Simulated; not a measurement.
# V_Al-H in Al2O3 (R-3c), charge −1, part 2 of 2

Aim: the structure, spin and electronic states of V_Al-H in Al2O3 (R-3c) with charge −1. The model is a cell of 80 host atoms with 1 Al taken out and 1 H put in.

Plane-wave PAW DFT, PBEsol; relaxation and single points of a defect supercell at fixed charge in a uniform background.

So far: Set-up; Relaxing the atoms, PBEsol.

## 2. Relaxing the atoms, PBEsol (continued)

Level of this step: plane-wave PAW DFT, PBEsol; relaxation of all atoms of a defect supercell at fixed charge in a uniform background; PAW set soft_1.

Relaxation path:

```csv
step,energy less that of the first step (eV),largest force component (eV/Å)
1,0.0000,3.6473
2,-1.9900,2.4691
3,-2.6432,6.5314
4,-3.1782,0.6304
5,-3.2110,0.1496
6,-3.2259,0.0297
7,-3.2261,0.0383
8,-3.2265,0.0058
```

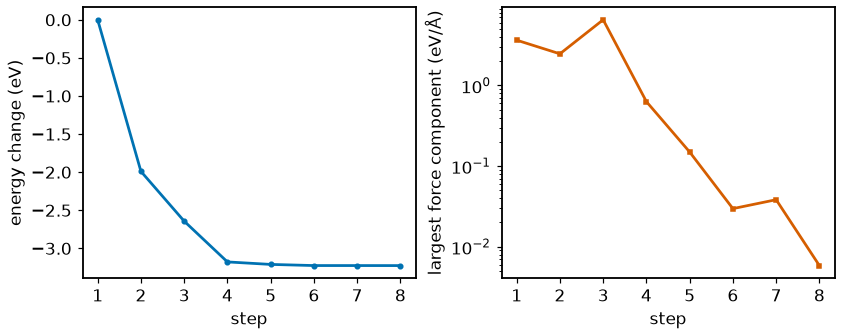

Energy and largest force along the relaxation.

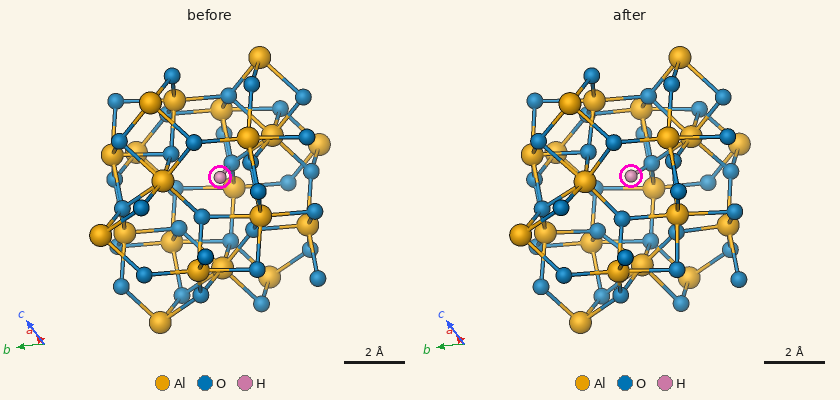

Before and after: the atoms that start within 5 Å of the centre. H80, which moves most, is ringed if it is among them.

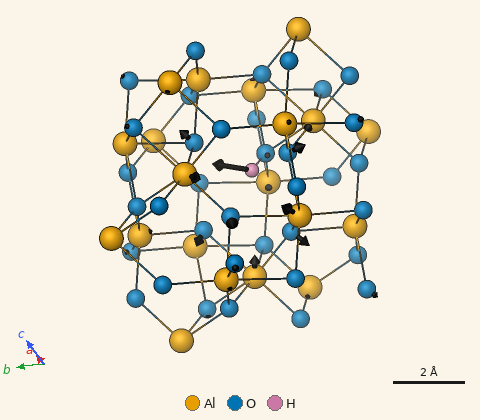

Displacements in the relaxation from the typed sites near the centre, exaggerated, the mean shift taken out; the longest in the cell stands for 0.37 Å.

The atoms that moved most (Å, from the sites as typed, ahead of the random displacement, the mean shift of all atoms taken out):

```csv
atom,dx,dy,dz,length
H80,-0.079,0.052,0.363,0.375
Al1,0.003,-0.001,0.161,0.161
O24,-0.086,-0.003,-0.127,0.153
O17,0.049,-0.073,-0.108,0.139
O46,0.042,0.067,-0.110,0.135
Al32,0.105,0.068,0.006,0.125
O19,-0.070,-0.089,0.038,0.120
Al62,0.006,-0.116,0.000,0.117
```

The largest force component ends at 0.0058 eV/Å, within the tolerance of 0.02 eV/Å. The energy fell by 3.23 eV, counted from the randomly displaced start.

The atoms nearest to the centre after the run:

```csv
atom,distance (Å)
H80,1.026
O48,1.885
O25,1.973
O19,1.978
O46,2.106
O17,2.107
O24,2.122
Al1,2.493
```

Neighbours of the added atoms: H80: O48 0.99, O25 2.16, O19 2.24 Å.

## 3. Single point

Defect states can disperse in a cell of this size, so the energy is taken again at a 2×2×2 shifted mesh, on the relaxed structure. This run also reports how far each state near the gap is spread, and the spin density at the nuclei.

The sampling is now a 2×2×2 shifted mesh.

Contents of qm1_M1.point/input.yaml:

```yaml
crystal:
  checkpoint: "../qm1_M1.relax.run"
  host: checkpoint
total_charge: -1
basis:
  ecutwfc: 420
  xc_grid: 2
hamiltonian:
  xc: pbesol
  pseudopotentials: { kind: paw, paw: { folder: soft_1 }, xc_functional: pbe }
kpoints:
  mp_grid: { grid: [2, 2, 2], shift: [0.5, 0.5, 0.5] }
magnetization:
  spin_polarized: true
  initial_magnetization: 1
  spin_locking: { lock_magnetization: hard }
scf:
  occupations: { method: fermi_dirac, width: 0.01 }
  max_iter: 60
output:
  forces: true
  eigenvalues: true
  charged_corrections:
    epsilon: [3.29, 3.29, 3.26]
    static_epsilon: [9.66, 9.66, 11.75]
    defect_position: [0.426023, 0.426023, 0.426023]
  eigenstates: { localisation: true }
  populations: true
  efg: {}
  band_densities: [{ bands: [v1, v1] }, { bands: [c1, c1] }]
  write_density: true
  write_potential: true
  volumetric_format: npy
checkpoint:
  read: "../qm1_M1.relax.run"
  write: "../qm1_M1.point.run"
  compress: false
  write_wavefunctions: false
  write_every: 100000
```

Launch:

```sh
$ dft run input.yaml --threads 4 --pin off --max-ram 7536MiB --backend cpu --events-out ev --progress --plain --runs-dir out
```

Numbers of over 12 decimals in the logs are rounded to 6 here.

What it wrote:

```text
[...]
crystal.checkpoint: the structure is that of <dir>, a `relax` run, at its step 8: its result, under pbesol at a charge of -1 e; 80 atoms read, 0 with a starting moment; crystal.structure_sha256 for this input is
[...]
Crystal: 80 atoms, lattice volume = 684.717 Å³
Basis set: ecut = 420 eV, 13355 PW (Γ), exchange–correlation on 144×144×144 points (8 copies of the dense FFT grid, shifted against one another)
Bands: 272, of which v1, the nominal top of the filled ones, is band 192 counted from 1 (191 counted from 0)
Symmetry: 1 space group operations
[...]
k-points: 4 of 8 (time reversal used)
[...]
Stability of the state it starts from, as read at its close in the collinear treatment: not read negative (Ritz values of 1 − χ₀K, real part plus size of imaginary part, from 0.99 to 1.1, by its mixing steps under no symmetry); [...]
Starting moments: Σ|m| = 1 μB on 80 of 80 sites; this step starts from the density that it was given
[...]
iter 1 solved again at ethr=1.44e-5 eV; its pass at ethr=3.10e-3 eV (dr2=5.51e-2 eV) is discarded
[...]
SCF iter  14: F=-43305.336215 eV  HF=-43305.336215 eV  |F-HF|=2.33e-10  |Δ(HF+E_count)|=   1.59e-9  Δρ=2.34e-7 (↑1.36e-7 ↓2.34e-7)  dr2=6.79e-10  dr2_m=5.73e-11  M=1.000 μB ∫|m|=1.076 μB  ethr=6.59e-12  ⟨swp⟩=6.6  Hψ=8381  notcnv=0
SCF 1 converged in 14 iterations: F = -43305.336215 eV  dr2 = 6.79e-10
[...]
SCF converged after 14 iterations
[...]
Magnetization: 1.0000 μB (192.0000 up, 191.0000 down)
Absolute magnetization: 1.0770 μB (∫|ρ↑−ρ↓|, with the PAW one-centre terms)
[...]
Per-site moments (μB) at R_I (Å): [(-0.000825281, 0.769441), (-7.32372035699758e-5, 0.765174), (1.1059831536182201e-5, 0.764374), [... 77 left out ...]
Free energy (F): -43305.336215 eV
[...]
Internal energy: -43305.331692 eV  (E = F + TS)
E sigma→0 (E₀):  -43305.333954 eV
Entropy (-TS):   -0.004524 eV (-0.057 meV/atom)
Fermi energy:    7.679966 (↑ 10.562257, ↓ 7.679966) eV
[...]
--- Forces (eV/Å), atoms counted from 1 ---
  atom   1  Al    -0.00294290     0.00400543    -0.03675296
  atom   2  Al    -0.00267120    -0.00271836     0.01633801
  [... 14 atoms left out ...]
  atom  17  O      0.02810888     0.00584628     0.00666350
  [... 1 atom left out ...]
  atom  19  O      0.00998382     0.01481476    -0.03183243
  [... 4 atoms left out ...]
  atom  24  O      0.01359100    -0.00939052     0.01623230
  atom  25  O      0.02526184    -0.02417952    -0.02032080
  [... 6 atoms left out ...]
  atom  32  Al     0.01481176    -0.01408684     0.05122606
  [... 13 atoms left out ...]
  atom  46  O      0.00422492    -0.00888059     0.01518436
  [... 1 atom left out ...]
  atom  48  O      0.03973714    -0.01255636    -0.01864776
  [... 13 atoms left out ...]
  atom  62  Al    -0.03910188    -0.01570877     0.09379078
  [... 17 atoms left out ...]
  atom  80  H     -0.05762917     0.00989121     0.01151154
  max |Σ_I F_I| component: 5.77e-6 eV/Å
--- PAW observables at the nuclei: V_zz in 10²¹ V/m², potentials from the cell's mean, atoms counted from 1 ---
  atom   1  Al V_zz =    +0.371429   η = 0.4804   by run symmetry: allowed
            electrostatic potential = -1231.615888 V   contact ρ = 10081.490989 e/Å³   contact ρ_s (e/Å³): all electrons -0.047949, valence -0.048763
  [... 30 lines on atoms farther from the defect left out ...]
  atom  17  O  V_zz =    -2.933060   η = 0.8645   by run symmetry: allowed
[...]
atom  19  O  V_zz =    -3.038020   η = 0.4537   by run symmetry: allowed
[...]
atom  24  O  V_zz =    +2.325910   η = 0.8750   by run symmetry: allowed
[...]
atom  25  O  V_zz =    -3.013878   η = 0.2832   by run symmetry: allowed
[...]
atom  32  Al V_zz =    -0.901894   η = 0.8086   by run symmetry: allowed
[...]
atom  46  O  V_zz =    -2.672177   η = 0.8692   by run symmetry: allowed
[...]
atom  48  O  V_zz =    +9.528732   η = 0.5097   by run symmetry: allowed
[...]
atom  62  Al V_zz =    +0.948281   η = 0.8761   by run symmetry: allowed
[...]
atom  80  H  V_zz =    +3.312115   η = 0.0391   by run symmetry: allowed
[...]
F Makov-Payne    = n/a  (the rows are of the electrons' constant alone; dft place-levels tells what screens the charge)
[...]
--- Band table (eV; the first three rows and the last of 8) ---
[...]
[... further k-points left out ...]
--- Löwdin populations: 80 sites ---
  site symbol       q [e]    m [muB]
     0     Al      1.7587    -0.0054
     1     Al      1.7543    -0.0004
  [... 14 atoms left out ...]
    16      O      6.7681     0.1160
  [... 1 atom left out ...]
    18      O      6.7342     0.2020
  [... 4 atoms left out ...]
    23      O      6.7595     0.1295
    24      O      6.7427     0.1827
  [... 6 atoms left out ...]
    31     Al      1.7461    -0.0062
  [... 13 atoms left out ...]
    45      O      6.7733     0.1115
  [... 1 atom left out ...]
    47      O      6.6593    -0.0001
  [... 13 atoms left out ...]
    61     Al      1.7496    -0.0052
  [... 17 atoms left out ...]
    79      H      0.5878    -0.0017
  spilling = 0.007957 (of n_electrons = 383.000000)
--- Band densities, each state counted as filled ---
  window                                       electrons  max residual (eV)  cut levels
  bands: [v1, v1]                    1.000000 + 1.000000             4.1e-6           0
  bands: [c1, c1]                    1.000000 + 1.000000             4.6e-5           0
```

Run time: 3.3 min. Hardware: 4 threads of Intel Xeon Platinum 8259CL at 2.50GHz (Skylake/Cascade Lake), shared host; peak memory 4 GiB; 12 min of CPU time.

Under PBEsol at a 2×2×2 shifted mesh the largest force component on this structure is 0.09 eV/Å.

From eigenstates.tsv, first k-point; energies on the run's zero. The participation number counts the atoms that a state is spread over, of 80; bands count from 0.

```csv
spin,band,energy (eV),occupation,participation,largest share on,share
down,185,7.117,1.00,41.3,O9,0.05
down,186,7.154,1.00,34.1,O8,0.07
down,187,7.282,1.00,14.9,O25,0.19
down,188,7.538,1.00,8.8,O17,0.24
down,189,7.581,1.00,8.8,O46,0.23
down,190,7.644,0.97,4.5,O24,0.45
down,191,7.757,0.00,8.9,O19,0.21
down,192,13.654,0.00,79.0,O57,0.02
down,193,15.122,0.00,78.1,H80,0.02
down,194,16.120,0.00,49.1,H80,0.08
down,195,16.238,0.00,46.1,H80,0.09
up,186,7.091,1.00,32.6,O8,0.07
up,187,7.168,1.00,36.8,O25,0.07
up,188,7.345,1.00,16.2,O25,0.15
up,189,7.356,1.00,14.5,O17,0.13
up,190,7.412,1.00,9.4,O46,0.23
up,191,7.477,1.00,10.7,O24,0.23
up,192,13.643,0.00,79.0,O57,0.02
up,193,15.110,0.00,78.1,H80,0.02
up,194,16.110,0.00,45.5,H80,0.09
up,195,16.227,0.00,46.7,H80,0.09
up,196,16.376,0.00,70.3,O44,0.03
```

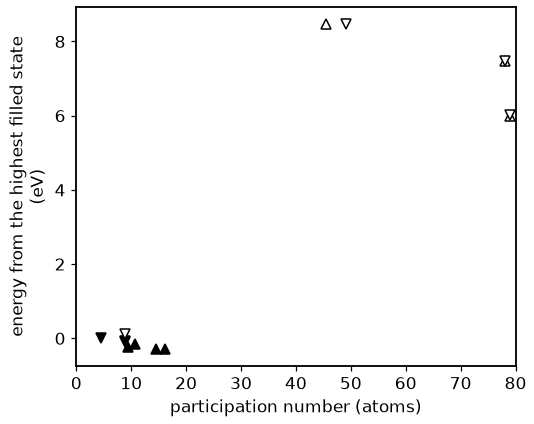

States next to the filling edge at the first k-point: energy against spread. Filled marks are occupied, open marks empty; triangles up and down are the spins.

Valence electrons by atom (Löwdin), nearest atoms first, with the excess over far atoms of the same element, which can also hold differences between inequivalent host sites (the log counts sites from 0):

```csv
atom,distance from the centre (Å),electrons,excess
H80,1.03,0.588,-
O48,1.89,6.659,-0.116
O25,1.97,6.743,-0.033
O19,1.98,6.734,-0.042
O46,2.11,6.773,-0.002
O17,2.11,6.768,-0.008
O24,2.12,6.760,-0.016
Al1,2.49,1.759,0.005
```

The largest moments in the atoms' spheres: O19 0.16, O25 0.15, O24 0.10, O17 0.09, O46 0.09, O78 0.04 μB.

Contact couplings A = (2/3) μ0 ge μB gN μN ρs / (2S h), for each element's most abundant magnetic isotope:

```csv
atom,isotope,distance from the centre (Å),contact spin density (e/Å³),A (MHz)
O25,17O,1.97,0.145,-13.1
O19,17O,1.98,0.142,-12.7
Al32,27Al,2.67,-0.0599,-10.3
Al62,27Al,2.69,-0.0522,-9.0
Al1,27Al,2.49,-0.0479,-8.3
Al33,27Al,3.50,-0.0394,-6.8
O17,17O,2.11,0.0738,-6.6
Al10,27Al,3.22,-0.0380,-6.6
Al63,27Al,3.51,-0.0363,-6.3
Al20,27Al,3.20,-0.0340,-5.9
```

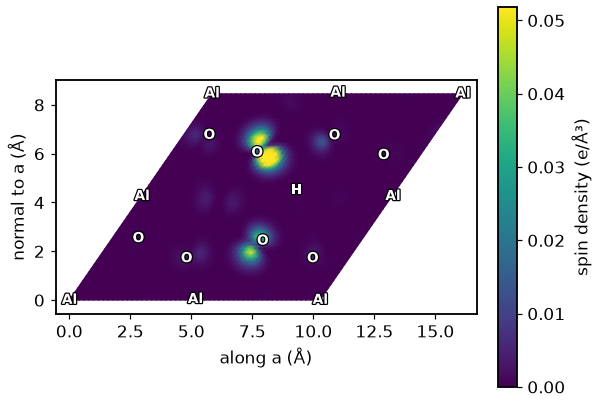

Spin density in the ac plane at fractional y = 0.426, through the centre, with atoms of O and Al and H within 0.45 Å of it.

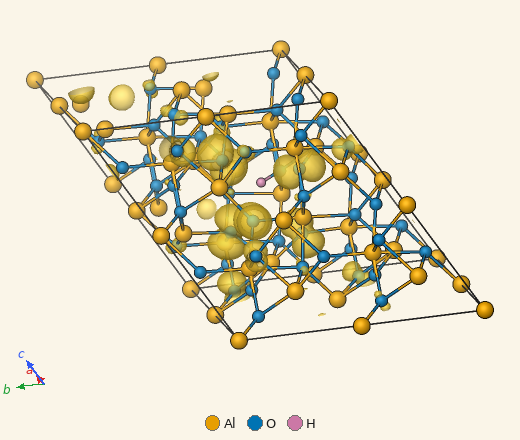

Surface of spin density = 0.012 e/Å³, which holds about 70 % of the integral of its size. Bonds to atoms that aren't drawn are left out.

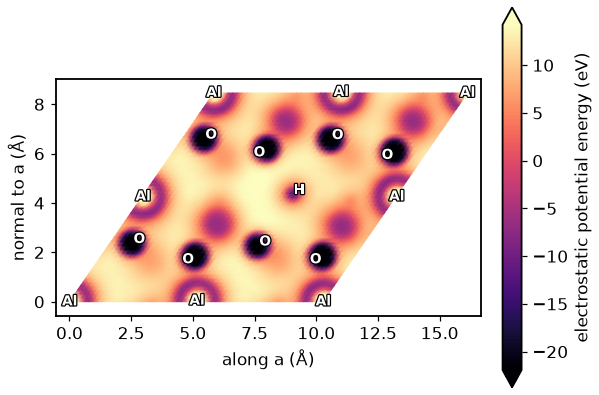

Electrostatic potential energy in the ac plane at fractional y = 0.426, through the centre, with atoms of O and Al and H within 0.45 Å of it. With pseudopotentials it is smooth inside the atoms' cores, unlike the true potential.

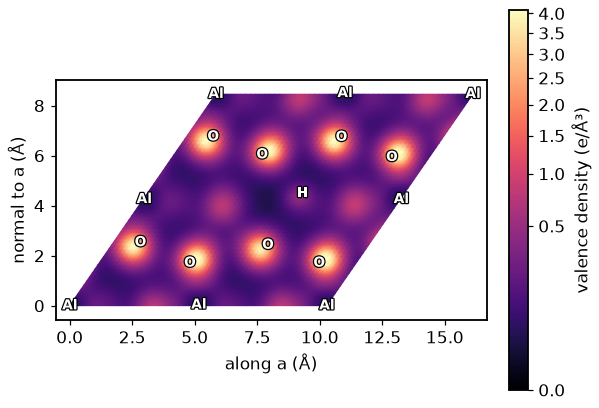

Valence density in the ac plane at fractional y = 0.426, through the centre, with atoms of O and Al and H within 0.45 Å of it. It is the smooth field of the valence electrons, not physical close to the nuclei. The colour scale is stretched toward low values.

From the caveats of place-levels on the PBEsol run of this state at a 2×2×2 shifted mesh, each cut to its opening words:

- charge −1 (1 μB): it parts from the run at its places by a charge that spreads by about 2.7 Å along one vector (1.4 Å or more is wide), by its potential at epsilon [3.29, 3.29, [...]
- charge −1 (1 μB): its displacements don't fall off away from the defect: farther atoms stand 0.013 Å off the host's places

## 4. What came out

* charge: −1
* total moment: 1.00 μB, locked in the input
* energy gained in the first finished relaxation of this state as set up: 3.23 eV, from the start as set up
* largest displacement from the places given at the start: 0.37 Å
* atoms nearest to the centre: H 1.03, O 1.89, O 1.97, O 1.98, O 2.11, O 2.11, O 2.12 Å
* correction by place-levels, image charge and alignment (PBEsol): 0.49 eV
* states at the filling edge: filled in part
* largest moment in an atom's sphere: 0.16 μB on O19; 1 other comes within a tenth of that

At charge −1 the cell relaxes by 3.23 eV from its start (a figure that depends in part on that start) in its first finished relaxation; after the last one (PBEsol) atoms stand up to 0.37 Å from the places given at the start. place-levels (PBEsol) holds charge −1 at 1 μB, and puts (0/−1) at 0.56 eV and (−1/−2) at 1.17 eV above the valence top, with a gap of 6.04 eV. The energy fell by 3.226 eV from the randomly displaced start; against the sites as typed, H80 ends farthest off, by 0.37 Å, once the mean shift is taken out. Against a neutral run at the same places, place-levels reads the difference in charge as wide (2.68 Å where it is widest against the cell, wide from 1.36 Å); the carrier so read can be that of either run. Under PBEsol at a 2×2×2 shifted mesh, some levels at the filling edge are filled in part, under a smearing of 0.01 eV. What this leaves open: PBEsol makes the gap too small and tends to spread out bound carriers.

[Logs are printed without paths, hosts, clocks, repeated set-up lines and the standing remarks that a program may print on its own settings, such as how far it seeks lower states.]

[Hosts, paths, dates, database ids (printed as entryN), source tags and the programs' standing remarks are cut or masked in the printed files.]

[A defect's name tells the site on which it was built; relaxed atoms can leave that site.]

[For some hosts the program warned that the k-mesh of the response run may be too coarse for force constants and the static dielectric constant; such warnings are not shown here.]
